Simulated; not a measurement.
**BSiH (singlet): correlated methods under varied settings at distance Si1–B2 = 4.531 Å**

What do other methods and options give for BSiH (singlet) at this geometry, and how long do they take?

Computed with an electronic-structure code, Gaussian basis. Level: the settings change from run to run.

18 further runs of the same task are left out: 2 for a mislabelled method, 13 that didn't finish, 3 set aside as unsound or not needed.

**1. The system**

The geometry derives from a PBE0/def2-TZVP stationary point (not a proven minimum). One bond is set to the value named and the two fragments are kept rigid.

3 atoms, charge 0, spin multiplicity 1.

Atoms are counted from 1 here; the program's logs count them from 0.

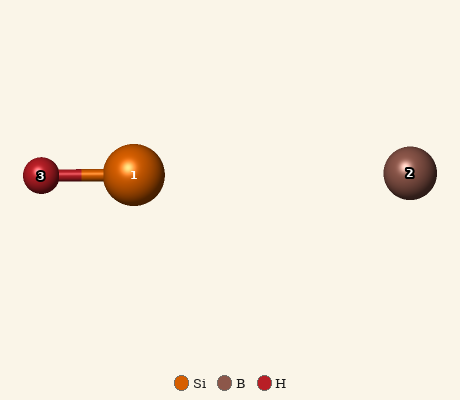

The structure; silicon orange, boron brown, hydrogen red; atoms are numbered from 1 in the order of the file.

**2. CISD/cc-pVTZ**

Input file in.yaml:

```yaml
crystal:
  periodic: [false, false, false]
  atoms:
    - {symbol: Si, position_ang: [0.000000, 0.000000, 1.005045]}
    - {symbol: B, position_ang: [0.000000, 0.000000, -3.525955]}
    - {symbol: H, position_ang: [0.000000, 0.000000, 2.520910]}
basis:
  gaussian: {orbitals: cc-pVTZ}
hamiltonian: {pseudopotentials: {relativity: scalar}}
correlation: {active_space: {ras: {orbitals: [4, 0, 68], electrons: 8, max_holes: 2, max_particles: 2}, fixed_orbitals: true}}
```

Run with:

```console
> dft run in.yaml --threads 1 --pin off --events-out ev --progress --plain --max-ram 2393MiB
```

Log:

```text
Functional definition: HF
  name "HF"
  cite "Fock, Z. Phys. 61, 126 (1930) doi:10.1007/BF01340294"
  parent pbe
  exchange = exact_x
  correlation = 0
455 factors; integrals over basis functions are off by at most 8.4e-4 eV
mean field evaluation 1: about -8551.7864 eV, gradient 1.3e1 eV
mean field evaluation 2: about -8551.7876 eV, gradient 1.3e1 eV
mean field evaluation 4: about -8549.6623 eV, gradient 2.4e1 eV
mean field evaluation 8: about -8554.9076 eV, gradient 1.0e0 eV
mean field evaluation 16: about -8554.9133 eV, gradient 2.8e-6 eV
mean field evaluation 32: about -8546.4046 eV, gradient 6.1e-4 eV
mean field evaluation 64: about -8554.6423 eV, gradient 5.0e0 eV
mean field evaluation 96: about -8554.8256 eV, gradient 3.1e0 eV
mean field evaluation 128: about -8554.6714 eV, gradient 5.0e0 eV
mean field -8554.91334157 eV, -314.3872665743 hartree, gradient 2.9e-6 eV, S^2 0.000000; 14 other end points of the search recorded, 0 dependent functions left out
reference -8554.91334157 eV, -314.3872665743 hartree; 10, 10 occupied and 68, 68 virtual orbitals, 455 factors
state -8561.18274888 eV, -314.6176630433 hartree
Total energy: -8561.18274888 eV, -314.6176630433 hartree
Relativity: scalar
```

Run time: 3.2 s. Hardware: 1 thread of Arm Neoverse V1, shared host.

From the report: 28,117 determinants.

**3. CISD/cc-pVDZ**

Input file in.yaml:

```yaml
crystal:
  periodic: [false, false, false]
  atoms:
    - {symbol: Si, position_ang: [0.000000, 0.000000, 1.005045]}
    - {symbol: B, position_ang: [0.000000, 0.000000, -3.525955]}
    - {symbol: H, position_ang: [0.000000, 0.000000, 2.520910]}
basis:
  gaussian: {orbitals: cc-pVDZ}
correlation: {active_space: {ras: {orbitals: [4, 0, 27], electrons: 8, max_holes: 2, max_particles: 2}, fixed_orbitals: true}}
accuracy: high
```

The command is unchanged.

Log:

```text
Functional definition: HF
  name "HF"
  cite "Fock, Z. Phys. 61, 126 (1930) doi:10.1007/BF01340294"
  parent pbe
  exchange = exact_x
  correlation = 0
684 factors; integrals over basis functions are off by at most 4.4e-8 eV
mean field evaluation 1: about -8536.4941 eV, gradient 1.2e1 eV
mean field evaluation 2: about -8536.4965 eV, gradient 1.2e1 eV
mean field evaluation 4: about -8533.7247 eV, gradient 2.4e1 eV
mean field evaluation 8: about -8539.5722 eV, gradient 1.9e0 eV
mean field evaluation 16: about -8539.5930 eV, gradient 7.9e-9 eV
mean field evaluation 32: about -8539.2362 eV, gradient 4.6e-1 eV
mean field evaluation 64: about -8539.5886 eV, gradient 2.1e-1 eV
mean field evaluation 96: about -8537.2025 eV, gradient 5.6e-1 eV
mean field -8539.59303385 eV, -313.8242556500 hartree, gradient 7.7e-8 eV, S^2 0.000000; 10 other end points of the search recorded, 0 dependent functions left out
reference -8539.59303385 eV, -313.8242556500 hartree; 10, 10 occupied and 27, 27 virtual orbitals, 684 factors
state -8545.51919505 eV, -314.0420380572 hartree
Total energy: -8545.51919505 eV, -314.0420380572 hartree
```

Run time: 1.1 s. Hardware: 1 thread of Arm Neoverse V1, shared host.

From the report: 4,581 determinants.

**4. CASCI(4,5)/6-31G**

Input file in.yaml:

```yaml
crystal:
  periodic: [false, false, false]
  atoms:
    - {symbol: Si, position_ang: [0.000000, 0.000000, 1.005045]}
    - {symbol: B, position_ang: [0.000000, 0.000000, -3.525955]}
    - {symbol: H, position_ang: [0.000000, 0.000000, 2.520910]}
basis:
  gaussian: {orbitals: 6-31G}
hamiltonian: {pseudopotentials: {relativity: none}}
correlation: {active_space: {window: {electrons: 4, orbitals: 5}, fixed_orbitals: true}}
output: {forces: true}
```

Launched as before.

Log, cut to the lines that bear on the results:

```text
Functional definition: HF
  name "HF"
  cite "Fock, Z. Phys. 61, 126 (1930) doi:10.1007/BF01340294"
  parent pbe
[...]
298 factors; integrals over basis functions are off by at most 2.4e-4 eV
[...]
mean field -8538.43318838 eV, -313.7816321153 hartree, gradient 2.9e-6 eV, S^2 0.000000; 11 other end points of the search recorded, 0 dependent functions left out
reference -8538.43318838 eV, -313.7816321153 hartree; 10, 10 occupied and 14, 14 virtual orbitals, 298 factors
state -8541.74941101 eV, -313.9035010488 hartree
[...]
Total energy: -8541.74941101 eV, -313.9035010488 hartree
Atom 0 at     0.000000     0.000000     1.005045 Å, force    -0.000000    -0.000000    -0.427305 eV/Å
Atom 1 at     0.000000     0.000000    -3.525955 Å, force     0.000000     0.000000    -0.033204 eV/Å
Atom 2 at     0.000000     0.000000     2.520910 Å, force     0.000000     0.000000     0.460509 eV/Å
Dipole moment:     0.000000     0.000000     0.866444 e Å
```

Wall time 0.36 s (1 thread of Arm Neoverse V1, shared host).

From the report: 28 determinants; active occupations 1.99, 1.05, 0.95, 0.00, 0.00.

**5. BCCD on RHF/def2-SVPD**

Input file in.yaml:

```yaml
crystal:
  periodic: [false, false, false]
  atoms:
    - {symbol: Si, position_ang: [0.000000, 0.000000, 1.005045]}
    - {symbol: B, position_ang: [0.000000, 0.000000, -3.525955]}
    - {symbol: H, position_ang: [0.000000, 0.000000, 2.520910]}
basis:
  gaussian: {orbitals: def2-SVPD}
magnetization: {spin_polarized: false}
correlation: {method: bccd, electrons: all}
```

Same command.

Log, cut to the lines that bear on the results:

```text
Functional definition: HF
  name "HF"
  cite "Fock, Z. Phys. 61, 126 (1930) doi:10.1007/BF01340294"
  parent pbe
[...]
510 factors; integrals over basis functions are off by at most 1.1e-3 eV
[...]
mean field -8536.21762892 eV, -313.7002118067 hartree, gradient 4.6e-6 eV, S^2 0.000000; 14 other end points of the search recorded, 0 dependent functions left out; unrestricted orbitals would lower it
[...]
determinant -8536.21762892 eV, -313.7002118067 hartree, with singles and doubles -8543.10540264 eV, -313.9533328221 hartree
determinant -8535.81365389 eV, -313.6853659982 hartree, with singles and doubles -8542.93584972 eV, -313.9471018673 hartree
determinant -8534.19165488 eV, -313.6257586338 hartree, with singles and doubles -8539.63382771 eV, -313.8257547965 hartree
determinant -8533.25065187 eV, -313.5911774112 hartree, with no singles and doubles
determinant -8536.21762892 eV, -313.7002118067 hartree, with singles and doubles -8543.74860744 eV, -313.9769701627 hartree
determinant -8535.81365389 eV, -313.6853659982 hartree, with singles and doubles -8543.70734422 eV, -313.9754537673 hartree
unrestricted determinant -8539.95912002 eV, -313.8377090686 hartree, S^2 1.0307
reference -8536.21762892 eV, -313.7002118067 hartree; 10, 10 occupied and 42, 42 virtual orbitals, 510 factors
second order -5.82344069 eV of doubles, -0.00000000 eV of singles
cycle   1  -7.56693462 eV  change   -3.6e-2 eV  update   7.6e-2
[...]
cycle  12  -7.52741722 eV  change   -4.0e-6 eV  update   4.6e-6
WARN: these amplitudes may be one of several solutions (largest doubles amplitude 0.80, level shift 7.07 eV)
Total energy: -8543.74504614 eV, -313.9768392872 hartree
```

Run time: 9 s. Hardware: 1 thread of Arm Neoverse V1, shared host.

From the report: correlation -7.5274 eV; largest double amplitude 0.80. The report flags that the cluster equations may have other roots.

**6. CCSD(T)/x2c-TZVPPall**

Edit in.yaml of step 5 so:

```diff
@@ -7,4 +7,6 @@
 basis:
-  gaussian: {orbitals: def2-SVPD}
+  gaussian: {orbitals: x2c-TZVPPall}
 magnetization: {spin_polarized: false}
-correlation: {method: bccd, electrons: all}
+hamiltonian: {xc: {name: B3LYP}}
+correlation: {method: ccsd_t, electrons: outside_noble_gas, diis_vectors: 2}
+scf: {omitted_lower_state_checks: [cluster_reference]}
```

Same command.

Log, cut to the lines that bear on the results:

```text
Functional definition: B3LYP
  name "B3LYP"
  cite "Stephens, Devlin, Chabalowski & Frisch, J. Phys. Chem. 98, 11623 (1994) doi:10.1021/j100096a001"
  cite "Becke, Phys. Rev. A 38, 3098 (1988) doi:10.1103/PhysRevA.38.3098"
  cite "Lee, Yang & Parr, Phys. Rev. B 37, 785 (1988) doi:10.1103/PhysRevB.37.785"
  cite "Vosko, Wilk & Nusair, Can. J. Phys. 58, 1200 (1980) doi:10.1139/p80-159"
[...]
510 factors; integrals over basis functions are off by at most 8.4e-4 eV
[...]
mean field -8578.37329693 eV, -315.2494040318 hartree, gradient 1.6e-6 eV, S^2 0.000000; 13 other end points of the search recorded, 0 dependent functions left out; unrestricted orbitals would lower it
6 core orbitals not correlated: weight in the atoms' cores, before any rotation towards them, 1.000 or more for the frozen orbitals, at most 0.000 for the correlated occupied ones
reference -8556.01201758 eV, -314.4276421728 hartree; 4, 4 occupied and 77, 77 virtual orbitals, 510 factors
second order -6.54404819 eV of doubles, -0.28635667 eV of singles
cycle   1  -5.67770969 eV  change    -1.5e0 eV  update   1.6e-1
[...]
cycle  25  -7.84228977 eV  change    2.2e-6 eV  update   6.5e-7
perturbative correction -1.02571640 eV, -0.0376943823 hartree
WARN: these amplitudes may be one of several solutions (largest doubles amplitude 0.76, level shift 7.25 eV)
Total energy: -8564.88002374 eV, -314.7535353884 hartree
Relativity: scalar
Checks for a lower state left out: cluster_reference
```

It took 10 s on 1 thread of Arm Neoverse V1, shared host.

From the report: correlation -8.8680 eV; T1 0.024; largest double amplitude 0.76. The orbitals are Kohn-Sham ones, so correlation energy and T1 don't compare with those on Hartree-Fock orbitals. The report flags that the cluster equations may have other roots.

**7. CISD/cc-pVDZ**

Input file in.yaml:

```yaml
crystal:
  periodic: [false, false, false]
  atoms:
    - {symbol: Si, position_ang: [0.000000, 0.000000, 1.005045]}
    - {symbol: B, position_ang: [0.000000, 0.000000, -3.525955]}
    - {symbol: H, position_ang: [0.000000, 0.000000, 2.520910]}
basis:
  gaussian: {orbitals: cc-pVDZ}
correlation: {active_space: {ras: {orbitals: [10, 0, 27], electrons: 20, max_holes: 2, max_particles: 2}, fixed_orbitals: true}}
scf: {lower_state_search: light}
```

Same command.

Log:

```text
Functional definition: HF
  name "HF"
  cite "Fock, Z. Phys. 61, 126 (1930) doi:10.1007/BF01340294"
  parent pbe
  exchange = exact_x
  correlation = 0
362 factors; integrals over basis functions are off by at most 1.4e-3 eV
mean field evaluation 1: about -8536.4943 eV, gradient 1.2e1 eV
mean field evaluation 2: about -8536.4954 eV, gradient 1.2e1 eV
mean field evaluation 4: about -8533.7233 eV, gradient 2.4e1 eV
mean field evaluation 8: about -8539.5716 eV, gradient 1.9e0 eV
mean field evaluation 16: about -8539.0253 eV, gradient 4.2e0 eV
mean field evaluation 32: about -8539.2480 eV, gradient 4.4e0 eV
mean field evaluation 64: about -8539.5930 eV, gradient 5.2e-2 eV
mean field -8539.59302578 eV, -313.8242553535 hartree, gradient 1.6e-6 eV, S^2 0.000000; 10 other end points of the search recorded, 0 dependent functions left out
reference -8539.59302578 eV, -313.8242553535 hartree; 10, 10 occupied and 27, 27 virtual orbitals, 362 factors
state -8545.63862136 eV, -314.0464268929 hartree
Total energy: -8545.63862136 eV, -314.0464268929 hartree
```

Run time: 2.5 s. Hardware: 1 thread of Arm Neoverse V1, shared host.

From the report: 29,369 determinants.

**8. CASSCF(4,2)/6-31G***

Input file in.yaml:

```yaml
crystal:
  periodic: [false, false, false]
  atoms:
    - {symbol: Si, position_ang: [0.000000, 0.000000, 1.005045]}
    - {symbol: B, position_ang: [0.000000, 0.000000, -3.525955]}
    - {symbol: H, position_ang: [0.000000, 0.000000, 2.520910]}
basis:
  gaussian: {orbitals: "6-31G*"}
correlation: {active_space: {window: {electrons: 4, orbitals: 2}}}
```

Same command.

Log, cut to the lines that bear on the results:

```text
Functional definition: HF
  name "HF"
  cite "Fock, Z. Phys. 61, 126 (1930) doi:10.1007/BF01340294"
  parent pbe
[...]
336 factors; integrals over basis functions are off by at most 1.0e-3 eV
[...]
mean field -8538.83777783 eV, -313.7965005030 hartree, gradient 2.9e-6 eV, S^2 0.000000; 15 other end points of the search recorded, 0 dependent functions left out
reference -8538.83777783 eV, -313.7965005030 hartree; 10, 10 occupied and 26, 26 virtual orbitals, 336 factors
state -8538.83777783 eV, -313.7965005030 hartree
Total energy: -8538.83777783 eV, -313.7965005030 hartree
```

Wall time 2 s (1 thread of Arm Neoverse V1, shared host).

From the report: 1 determinant; active occupations 2.00, 2.00. With so small a space the active step adds no correlation: the energy is the mean field's.

**9. CCSD(T) on RHF/cc-pVDZ**

Edit in.yaml of step 8 so:

```diff
@@ -7,3 +7,5 @@
 basis:
-  gaussian: {orbitals: "6-31G*"}
-correlation: {active_space: {window: {electrons: 4, orbitals: 2}}}
+  gaussian: {orbitals: cc-pVDZ}
+magnetization: {spin_polarized: false}
+hamiltonian: {pseudopotentials: {relativity: scalar}}
+correlation: {method: ccsd_t, electrons: outside_noble_gas}
```

The command is unchanged.

Log, cut to the lines that bear on the results:

```text
Functional definition: HF
  name "HF"
  cite "Fock, Z. Phys. 61, 126 (1930) doi:10.1007/BF01340294"
  parent pbe
[...]
362 factors; integrals over basis functions are off by at most 1.4e-3 eV
[...]
mean field -8554.54165094 eV, -314.3736071953 hartree, gradient 1.8e-6 eV, S^2 0.000000; 13 other end points of the search recorded, 0 dependent functions left out; unrestricted orbitals would lower it
[...]
determinant -8554.54165094 eV, -314.3736071953 hartree, with singles and doubles -8561.05024778 eV, -314.6127937176 hartree
determinant -8554.14956795 eV, -314.3591984113 hartree, with singles and doubles -8560.87679882 eV, -314.6064195859 hartree
determinant -8552.70907616 eV, -314.3062613145 hartree, with singles and doubles -8556.97565938 eV, -314.4630553556 hartree
determinant -8552.15941740 eV, -314.2860617277 hartree, with no singles and doubles
determinant -8551.21221824 eV, -314.2512528005 hartree, with no singles and doubles
determinant -8554.54165094 eV, -314.3736071953 hartree, with singles and doubles -8561.69543710 eV, -314.6365039877 hartree
determinant -8554.14956795 eV, -314.3591984113 hartree, with singles and doubles -8561.65713080 eV, -314.6350962572 hartree
unrestricted determinant -8558.22626339 eV, -314.5090142053 hartree, S^2 1.0238
6 core orbitals not correlated: weight in the atoms' cores, before any rotation towards them, 1.000 or more for the frozen orbitals, at most 0.000 for the correlated occupied ones
reference -8554.54165094 eV, -314.3736071953 hartree; 4, 4 occupied and 27, 27 virtual orbitals, 362 factors
second order -5.38285460 eV of doubles, -0.00000000 eV of singles
cycle   1  -4.69612856 eV  change    -1.5e0 eV  update   1.7e-1
[...]
cycle  20  -7.15378514 eV  change    1.2e-6 eV  update   1.1e-6
perturbative correction -0.85061855 eV, -0.0312596553 hartree
WARN: these amplitudes may be one of several solutions (largest doubles amplitude 0.82, level shift 7.07 eV)
Total energy: -8562.54605463 eV, -314.6677636056 hartree
Relativity: scalar
```

It took 2.9 s on 1 thread of Arm Neoverse V1, shared host.

From the report: correlation -8.0044 eV; T1 0.050; largest double amplitude 0.82. The report flags that the cluster equations may have other roots.

**10. BCCD on RHF/cc-pVTZ**

Input file in.yaml:

```yaml
crystal:
  periodic: [false, false, false]
  atoms:
    - {symbol: Si, position_ang: [0.000000, 0.000000, 1.005045]}
    - {symbol: B, position_ang: [0.000000, 0.000000, -3.525955]}
    - {symbol: H, position_ang: [0.000000, 0.000000, 2.520910]}
basis:
  gaussian: {orbitals: cc-pVTZ}
magnetization: {spin_polarized: false}
correlation: {method: bccd, electrons: outside_noble_gas}
accuracy: high
output: {forces: true}
```

Launched as before.

Log, cut to the lines that bear on the results:

```text
Functional definition: HF
  name "HF"
  cite "Fock, Z. Phys. 61, 126 (1930) doi:10.1007/BF01340294"
  parent pbe
[...]
1040 factors; integrals over basis functions are off by at most 8.3e-9 eV
[...]
mean field -8539.97124607 eV, -313.8381546927 hartree, gradient 3.5e-8 eV, S^2 0.000000; 19 other end points of the search recorded, 0 dependent functions left out; unrestricted orbitals would lower it
[...]
determinant -8539.97124607 eV, -313.8381546927 hartree, with singles and doubles -8546.95417207 eV, -314.0947724899 hartree
determinant -8539.52912328 eV, -313.8219069799 hartree, with singles and doubles -8546.77527450 eV, -314.0881981256 hartree
determinant -8538.18226023 eV, -313.7724106756 hartree, with singles and doubles -8544.15510744 eV, -313.9919087619 hartree
determinant -8537.75944428 eV, -313.7568724763 hartree, with singles and doubles -8541.89782539 eV, -313.9089551768 hartree
[...]
unrestricted determinant -8543.59616716 eV, -313.9713680856 hartree, S^2 1.0445
6 core orbitals not correlated: weight in the atoms' cores, before any rotation towards them, 1.000 or more for the frozen orbitals, at most 0.000 for the correlated occupied ones
reference -8539.97124607 eV, -313.8381546927 hartree; 4, 4 occupied and 68, 68 virtual orbitals, 1040 factors
second order -5.98644364 eV of doubles, -0.00000000 eV of singles
cycle   1  -7.59567007 eV  change   -3.4e-2 eV  update   8.6e-2
[...]
cycle  35  -7.56146786 eV  change  -2.2e-10 eV  update  2.7e-10
WARN: these amplitudes may be one of several solutions (largest doubles amplitude 0.77, level shift 6.61 eV)
[...]
Total energy: -8547.53271393 eV, -314.1160335111 hartree
Atom 0 at     0.000000     0.000000     1.005045 Å, force     0.000000     0.000000    -0.223313 eV/Å
Atom 1 at     0.000000     0.000000    -3.525955 Å, force    -0.000000    -0.000000     0.062011 eV/Å
Atom 2 at     0.000000     0.000000     2.520910 Å, force    -0.000000    -0.000000     0.161302 eV/Å
Dipole moment:    -0.000000    -0.000000     0.045756 e Å
```

Wall time 32 s (1 thread of Arm Neoverse V1, shared host); peak memory 0.47 GiB.

From the report: correlation -7.5615 eV; largest double amplitude 0.77. The report flags that the cluster equations may have other roots.

**11. All runs side by side**

Where basis and cores are those of an earlier UCCSDT(Q)/cc-pVDZ run (-8547.3990 eV), and the state is the same kind, the miss against it is given. † marks a result that the program doubts.

```tsv
level	correlated	functions	energy (eV)	from UCCSDT(Q) (meV)	time
CISD/cc-pVTZ (relativity set)	valence	78	-8561.1827		3.2 s
CISD/cc-pVDZ	outside noble gas	37	-8545.5192	1879.8	1.1 s
CASCI(4,5)/6-31G		24	-8541.7494		0.36 s
BCCD on RHF/def2-SVPD †	all	52	-8543.7450		9 s
CCSD(T)/x2c-TZVPPall (on B3LYP orbitals) †	outside noble gas	87	-8564.8800		10 s
CISD/cc-pVDZ	all	37	-8545.6386		2.5 s
CASSCF(4,2)/6-31G*		36	-8538.8378		2 s
CCSD(T) on RHF/cc-pVDZ (relativity set) †	outside noble gas	37	-8562.5461		2.9 s
BCCD on RHF/cc-pVTZ †	outside noble gas	78	-8547.5327		32 s
```

**12. What came out**

| quantity | value |
| --- | --- |
| runs | 9 |
| quickest | CASCI(4,5)/6-31G, 0.36 s |
| slowest | BCCD on RHF/cc-pVTZ †, 32 s |

Total energies in different bases, with other cores or another treatment of relativity can't be set against each other. BCCD on RHF/cc-pVTZ † took 89 times as long as CASCI(4,5)/6-31G; the jobs differ in more than the method.
